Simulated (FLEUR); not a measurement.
# HoHg: which magnetic order is lowest, part 3 of 3

Aim: find out whether HoHg carries moments, and which collinear order costs least.

FLEUR MaX-R8.1; PBE with U = 6 eV on Ho f; all-electron FLAPW, Dirac cores, scalar-relativistic bands.

So far, largest spin moment in the muffin-tin sphere (μB): step 2 (run 1 (ferro +)) 4.23; step 3 (start 2: antiferro q=(1/2,1/2,1/2) +-) 4.07; step 4 (start 3: antiferro q=(0,1/2,1/2) +-) 4.12.

## (6) Spin–orbit coupling, moments along [001]

Level of this step: PBE with U = 6 eV on Ho f; all-electron FLAPW, Dirac cores, scalar-relativistic bands with spin-orbit coupling (FLEUR).

Spin–orbit coupling ties the spins to the lattice and lets orbital moments form.

A new self-consistent run of the start ferro +, with the moments along z. Here n_mmp_mat seeds f states of whole m by Hund's three rules. The k list default-1 (kpts.xml, not shown) is a Γ-centred 6×6×6 mesh.

inp.xml reads:

```
<?xml version="1.0" encoding="UTF-8" standalone="no"?>
<fleurInput fleurInputVersion="0.39">
   <comment>
      HoHg
   </comment>
   <calculationSetup>
      <cutoffs Kmax="3.6" Gmax="10.8" GmaxXC="10.8" numbands="79"/>
      <scfLoop itmax="130" minDistance="0.0001" maxIterBroyd="15" imix="Anderson" alpha="0.05" precondParam="0.0" spinf="2.0" sdNocoIR="T"/>
      <coreElectrons ctail="T" frcor="F" kcrel="0" coretail_lmax="0"/>
      <xcFunctional name="pbe" relativisticCorrections="F"/>
      <magnetism jspins="2"/>
      <soc l_soc="T" theta="0.0" phi="0.0" spav="F"/>
      <expertModes spex="0" secvar="F"/>
      <geometryOptimization l_f="F" forcealpha="1.0" forcemix="BFGS" epsdisp="0.00001" epsforce="0.00001"/>
      <ldaU l_linMix="F" mixParam="0.05" spinf="1.0"/>
   </calculationSetup>
   <cell>
      <bzIntegration valenceElectrons="39.0" mode="hist" fermiSmearingEnergy="0.00293995">
         <kPointListSelection listName="default-1"/>
         <xi:include xmlns:xi="http://www.w3.org/2001/XInclude" href="kpts.xml"> </xi:include>
      </bzIntegration>
      <xi:include xmlns:xi="http://www.w3.org/2001/XInclude" href="sym.xml"> </xi:include>
      <bulkLattice scale="1.0">
         <bravaisMatrix>
            <row-1>    6.8899414502915990     0.0000000000000000     0.0000000000000000</row-1>
            <row-2>    0.0000000000000000     6.8899414502915990     0.0000000000000000</row-2>
            <row-3>    0.0000000000000000     0.0000000000000000     6.8899414502915990</row-3>
         </bravaisMatrix>
      </bulkLattice>
   </cell>
   <atomSpecies>
      <species name="Holmium (H4.001" element="Ho" atomicNumber="67">
         <mtSphere radius="2.8" gridPoints="925" logIncrement="0.014"/>
         <atomicCutoffs lmax="10" lnonsphr="8"/>
         <electronConfig flipSpins="F">
            <coreConfig>(1s1/2) (2s1/2) (2p1/2) (2p3/2) (3s1/2) (3p1/2) (3p3/2) (4s1/2) (3d3/2) (3d5/2) (4p1/2) (4p3/2) (4d3/2) (4d5/2)</coreConfig>
            <valenceConfig>(5s1/2) (5p1/2) (5p3/2) (6s1/2) (4f5/2) (4f7/2)</valenceConfig>
            <stateOccupation state="(4f5/2)" spinUp="3.0" spinDown="1.7142857142857"/>
            <stateOccupation state="(4f7/2)" spinUp="4.0" spinDown="2.2857142857143"/>
         </electronConfig>
         <energyParameters s="6" p="6" d="5" f="4"/>
         <ldaU l="3" U="6.0" J="0.0" l_amf="F"/>
         <lo type="SCLO" l="0" n="5" eDeriv="0"/>
         <lo type="SCLO" l="1" n="5" eDeriv="0"/>
      </species>
      <species name="Mercury (Hg)" element="Hg" atomicNumber="80">
         <mtSphere radius="2.8" gridPoints="925" logIncrement="0.015"/>
         <atomicCutoffs lmax="10" lnonsphr="8"/>
         <electronConfig flipSpins="F">
            <coreConfig>(1s1/2) (2s1/2) (2p1/2) (2p3/2) (3s1/2) (3p1/2) (3p3/2) (4s1/2) (3d3/2) (3d5/2) (4p1/2) (4p3/2) (5s1/2) (4d3/2) (4d5/2) (4f5/2) (4f7/2)</coreConfig>
            <valenceConfig>(5p1/2) (5p3/2) (6s1/2) (5d3/2) (5d5/2)</valenceConfig>
         </electronConfig>
         <energyParameters s="6" p="6" d="5" f="5"/>
         <lo type="SCLO" l="1" n="5" eDeriv="0"/>
      </species>
   </atomSpecies>
   <atomGroups>
      <atomGroup species="Holmium (H4.001">
         <relPos label="                   1">1.000/2.000 1.000/2.000 1.000/2.000</relPos>
         <force calculate="T" relaxXYZ="TTT"/>
      </atomGroup>
      <atomGroup species="Mercury (Hg)">
         <relPos label="                   2">.0000000000 .0000000000 .0000000000</relPos>
         <force calculate="T" relaxXYZ="TTT"/>
      </atomGroup>
   </atomGroups>
   <output dos="F" band="F" slice="F">
      <bandDOS minEnergy="-.5*Htr" maxEnergy="0.5*Htr" sigma="0.015" storeEVData="T"/>
      <plotting iplot="0" polar="F">
         <plot TwoD="T" vec1="  1.0  0.0  0.0" vec2="  0.0  1.0  0.0" vec3="  0.0  0.0  1.0" zero="  0.0  0.0  0.0" file="plot"/>
      </plotting>
      <moessbauerParams electricFieldGradient="F" isomerShift="F" coreHyperfine="F" valenceHyperfine="F"/>
   </output>
</fleurInput>
```

crystal.txt reads:

```
HoHg
&input film=F cartesian=F /
3.64600000000  0.00000000000  0.00000000000
0.00000000000  3.64600000000  0.00000000000
0.00000000000  0.00000000000  3.64600000000
1.8897261246
1.0 1.0 1.0

2
67 0.50000000000  0.50000000000  0.50000000000 : 4.001
80 0.00000000000  0.00000000000  0.00000000000

&soc 0.0000000 0.0000000 /
&kpt div1=6 div2=6 div3=6 gamma=T /
```

Command:

```bash
OMP_NUM_THREADS=1 inpgen -f crystal.txt > inpgen.log  # inp.xml is then edited as shown
OMP_NUM_THREADS=1 mpirun -n 4 fleur_MPI > fleur.log
```

The program printed:

```text
[banner, memory and clock lines left out]
Welcome to FLEUR        (www.flapw.de)
      MaX-Release 8.1          (www.max-centre.eu)

 ========== k-point set info ==========
 Selected k-point list: default-1
 k-point list type: mesh
 6 x 6 x 6
 Number of k points: 44

 [... set-up left out ...]
 Iteration:     1   Distance:      32.60058651 me/bohr^3
 Iteration:     2   Distance:      28.23081367 me/bohr^3
 Iteration:     3   Distance:      25.25176881 me/bohr^3
 Iteration:     4   Distance:      79.76321751 me/bohr^3
 Iteration:     5   Distance:      42.25538103 me/bohr^3
 Invalid elements in DFT+U matrix after mixing:
 Reset of history
 Iteration:     6   Distance:      40.65876980 me/bohr^3
 Iteration:     7   Distance:      39.04051986 me/bohr^3
 Iteration:     8   Distance:      10.87871427 me/bohr^3
[... lines left out ...]
[... 110 iterations left out ...]
[... lines left out ...]
 Iteration:   125   Distance:       0.52439854 me/bohr^3
 Iteration:   126   Distance:       0.63073199 me/bohr^3
 Iteration:   127   Distance:       0.60268803 me/bohr^3
 Iteration:   128   Distance:       0.46322788 me/bohr^3
 Iteration:   129   Distance:       0.37831710 me/bohr^3
 Iteration:   130   Distance:       0.38056432 me/bohr^3

 ********************************************************************
 Run finished successfully
 Stop message:
   all done
 ********************************************************************

--- out.xml (last complete iteration) ---
<iteration numberForCurrentRun="  130" overallNumber="  130">
         [... left out ...]
         <bandgap value="0.0232074797" units="eV"/>
         <sumValenceSingleParticleEnergies value="-10.8594151314" units="Htr"/>
         <FermiEnergy value="0.4077854012" units="Htr"/>
         [... left out ...]
         <magneticMomentsInMTSpheres units="muBohr">
            <globalMagMoment atomType="1" vec="0.00000   0.00000   3.21065"/>
            <globalMagMoment atomType="2" vec="0.00000   0.00000   0.00535"/>
         </magneticMomentsInMTSpheres>
         <orbitalMomentsInMTSpheres units="muBohr">
            <globalMagMoment atomType="1" vec="0.00000   0.00000   5.05820"/>
            <globalMagMoment atomType="2" vec="0.00000   0.00000  -0.00624"/>
         </orbitalMomentsInMTSpheres>
         [... left out ...]
         <totalEnergy value="   -32290.3880282934" units="Htr">
            <sumOfEigenvalues value="   -19843.4989084334">
               <coreElectrons value="-19832.6394933020"/>
               <valenceElectrons value="-10.8594151314"/>
            </sumOfEigenvalues>
         [... left out ...]
            <freeEnergy value="-32290.3898699916"/>
            <extrapolationTo0K value="-32290.3889491425"/>
         </totalEnergy>
         [... left out ...]
         <ldaUDensityMatrixConvergence>
            <distance spin="1" distance="0.000605"/>
            <distance spin="2" distance="0.019972"/>
         </ldaUDensityMatrixConvergence>
         <densityConvergence units="me/bohr^3">
            <chargeDensity spin="1" distance="0.0274806256"/>
            <chargeDensity spin="2" distance="0.3668086292"/>
            <overallChargeDensity distance="0.3546523734"/>
            <spinDensity distance="0.3805643236"/>
         </densityConvergence>
      </iteration>
```

Run time: 4.8 min. Hardware: 4 MPI ranks of Arm Neoverse V2, shared host; peak memory 0.35 GiB.

The run stopped without converging, so none of its numbers is a property of the system.

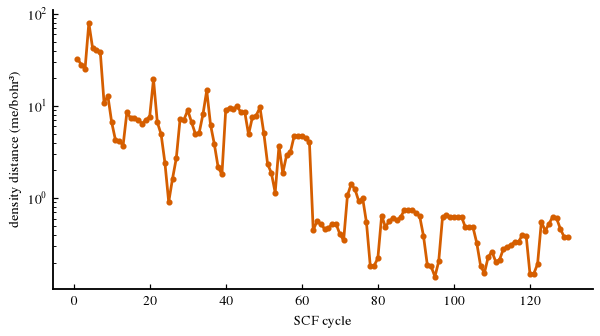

Distance of input and output densities by cycle.

After 130 cycles the density distance stands at 0.38 me/bohr³, above the threshold of 0.0001.

## (7) What came out

- lowest state found: ferromagnetic (typed ferro +)
- largest site spin moment: 4.23 μB
- next finished state: antiferromagnetic, 27.7 meV a seeded atom higher

The lowest state found is ferromagnetic, reached from the start ferro +, with moments up to 4.23 μB. The next finished state costs 28 meV a seeded atom. The self-consistent run with spin–orbit coupling gave no result. Only 3 starts were tried; other patterns of signs, canted and longer-period orders were not. Open f shells have many stationary orbital fillings, so the state need not be the lowest, and spin-only moments miss the orbital part.

[Logs and program files are shortened in this print: banners, set-up blocks, solver, clock and traceback lines can be left out without a mark of their own.]

[Logs are printed without paths, hosts, clocks, repeated set-up lines and the standing remarks that a program may print on its own settings, such as how far it seeks lower states.]

[Hosts, paths, dates, database ids (printed as entryN), source tags and the programs' standing remarks are cut or masked in the printed files.]

[Where a cell is said to come from a database of computed structures, the database is the Materials Project.]
